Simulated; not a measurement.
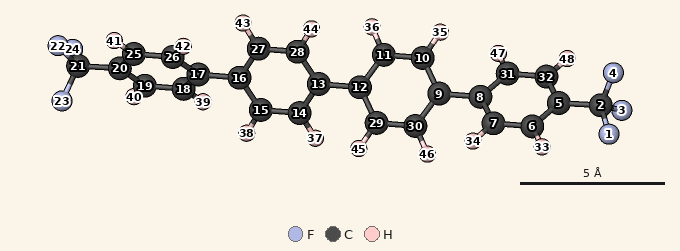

**Figure 1.** The structure as given in the input (ball-and-stick view, seen at a tilt; atoms are numbered from 1 in the order of the input). Bond lengths as drawn: C–C 1.39 to 1.50 Å, C–F 1.34 to 1.35 Å and C–H 1.09 Å.

**C26H16F6: single-point calculation**

System: C26H16F6, multiplicity 3.
Method: UKS PBE-D4/def2-SVP.

The geometry comes from this level: r2SCAN-D4/def2-SVP.

## The input
```yaml
crystal:
  periodic: [false, false, false]
  atoms:
    - {symbol: F, position_ang: [9.902273, -0.470244, 1.287257]}
    - {symbol: C, position_ang: [9.381412, -0.266142, 0.066240]}
    - {symbol: F, position_ang: [9.848591, -1.238469, -0.740688]}
    - {symbol: F, position_ang: [9.889289, 0.893087, -0.397284]}
    - {symbol: C, position_ang: [7.880173, -0.240778, 0.083045]}
    - {symbol: C, position_ang: [7.166473, -0.278976, 1.284379]}
    - {symbol: C, position_ang: [5.772479, -0.238132, 1.266150]}
    - {symbol: C, position_ang: [5.063507, -0.156334, 0.053154]}
    - {symbol: C, position_ang: [3.585659, -0.111293, 0.037344]}
    - {symbol: C, position_ang: [2.891372, 0.658709, -0.914884]}
    - {symbol: C, position_ang: [1.499784, 0.704893, -0.926710]}
    - {symbol: C, position_ang: [0.738549, -0.022636, 0.008179]}
    - {symbol: C, position_ang: [-0.738539, 0.023707, -0.006412]}
    - {symbol: C, position_ang: [-1.506521, -1.107863, 0.329049]}
    - {symbol: C, position_ang: [-2.898167, -1.065019, 0.312347]}
    - {symbol: C, position_ang: [-3.585621, 0.113773, -0.033390]}
    - {symbol: C, position_ang: [-5.063438, 0.160838, -0.046120]}
    - {symbol: C, position_ang: [-5.819737, -0.958795, -0.449299]}
    - {symbol: C, position_ang: [-7.210683, -0.916704, -0.462948]}
    - {symbol: C, position_ang: [-7.880018, 0.249840, -0.069134]}
    - {symbol: C, position_ang: [-9.381508, 0.259780, -0.077018]}
    - {symbol: F, position_ang: [-9.885663, 1.470831, 0.210941]}
    - {symbol: F, position_ang: [-9.885298, -0.608325, 0.822498]}
    - {symbol: F, position_ang: [-9.870128, -0.106737, -1.277785]}
    - {symbol: C, position_ang: [-7.148111, 1.370163, 0.334822]}
    - {symbol: C, position_ang: [-5.754207, 1.323235, 0.344180]}
    - {symbol: C, position_ang: [-2.818633, 1.246302, -0.366073]}
    - {symbol: C, position_ang: [-1.427046, 1.201220, -0.356133]}
    - {symbol: C, position_ang: [1.433815, -0.795821, 0.957746]}
    - {symbol: C, position_ang: [2.825476, -0.836515, 0.974229]}
    - {symbol: C, position_ang: [5.801604, -0.117764, -1.147603]}
    - {symbol: C, position_ang: [7.192540, -0.161038, -1.135434]}
    - {symbol: H, position_ang: [7.703994, -0.331846, 2.233999]}
    - {symbol: H, position_ang: [5.224187, -0.240924, 2.212310]}
    - {symbol: H, position_ang: [3.452753, 1.245817, -1.647390]}
    - {symbol: H, position_ang: [0.990551, 1.300821, -1.689384]}
    - {symbol: H, position_ang: [-1.002964, -2.043651, 0.587601]}
    - {symbol: H, position_ang: [-3.464661, -1.958254, 0.590981]}
    - {symbol: H, position_ang: [-5.305998, -1.863601, -0.785917]}
    - {symbol: H, position_ang: [-7.783658, -1.788465, -0.792429]}
    - {symbol: H, position_ang: [-7.671277, 2.275755, 0.650572]}
    - {symbol: H, position_ang: [-5.191263, 2.195476, 0.687910]}
    - {symbol: H, position_ang: [-3.322318, 2.173298, -0.654756]}
    - {symbol: H, position_ang: [-0.860582, 2.103199, -0.604493]}
    - {symbol: H, position_ang: [0.873025, -1.358394, 1.709511]}
    - {symbol: H, position_ang: [3.334263, -1.457310, 1.717272]}
    - {symbol: H, position_ang: [5.273185, -0.084925, -2.104478]}
    - {symbol: H, position_ang: [7.751095, -0.145803, -2.075951]}
basis:
  gaussian: {orbitals: def2-SVP, fitting: {mean_field: def2-universal-jkfit}, initial_orbitals: start.molden}
magnetization: {spin_polarized: true, initial_magnetization: 2}
hamiltonian: {xc: pbe, dispersion: d4}
scf: {omitted_lower_state_checks: [starts]}
output: {orbitals: {seedname: orbitals}}
```

Hardware: 2 CPU threads, shared host.

Run as:
```bash
dft run in.yaml --threads 2 --pin off --events-out ev --progress --plain --max-ram 22528MiB --backend cuda --devices 0, --max-vram 18GiB
```

## The program's output
```
Functional definition: PBE
  name "PBE"
  cite "Perdew, Burke & Ernzerhof, Phys. Rev. Lett. 77, 3865 (1996) doi:10.1103/PhysRevLett.77.3865"
  parent pbe
  parameter kappa = 0.804
  parameter beta = 0.06672455060314922
  exchange = pbe_x(kappa = kappa, mu = beta*pi^2/3)
  correlation = pbe_c(beta = beta)
these checks for a lower state are left out or cut short: starts
2700 factors; integrals over basis functions are off by at most 1.9e-1 eV
mean field evaluation 1: about -43440.5570 eV, gradient 1.1e1 eV
mean field evaluation 2: about -43441.0411 eV, gradient 5.9e-1 eV
mean field evaluation 4: about -43441.0383 eV, gradient 7.5e-2 eV
mean field evaluation 8: about -43441.0384 eV, gradient 2.7e-5 eV
mean field -43441.03839804 eV, -1596.4287157347 hartree, gradient 2.7e-5 eV, S^2 2.005763; 0 other end points of the search recorded, 0 dependent functions left out
reference -43441.03846540 eV, -1596.4287182101 hartree; 114, 112 occupied and 414, 416 virtual orbitals, 2700 factors
Total energy: -43442.90639858 eV, -1596.4973634881 hartree
Checks for a lower state left out: starts
```

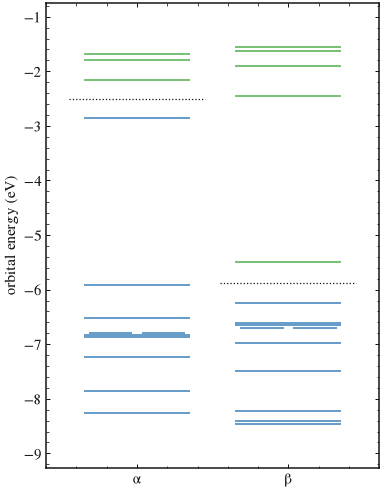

**Figure 2.** Orbital energies near the frontier for α and β spins; the dotted line parts filled from empty levels, and levels within 0.02 eV of each other stand side by side. α: highest filled −2.85 eV, lowest empty −2.16 eV, 0.69 eV apart; β: highest filled −6.25 eV, lowest empty −5.50 eV, 0.75 eV apart.

## Summary

```tsv
quantity	value
outcome	converged
total energy	−43442.9064 eV
mean-field energy	−43441.0385 eV
dispersion energy	−1.8679 eV
⟨S²⟩	2.006
SCF solution under orbital rotations	stable
HOMO (either spin)	−2.85 eV
LUMO (either spin)	−5.50 eV
wall time	7 s (CPU time 9.5 s)
peak memory	1.2 GiB
```

Hardware: one NVIDIA H100 GPU, with 2 threads of AMD EPYC 7R13. The machine and GPU were shared with other jobs. The program was a development build.
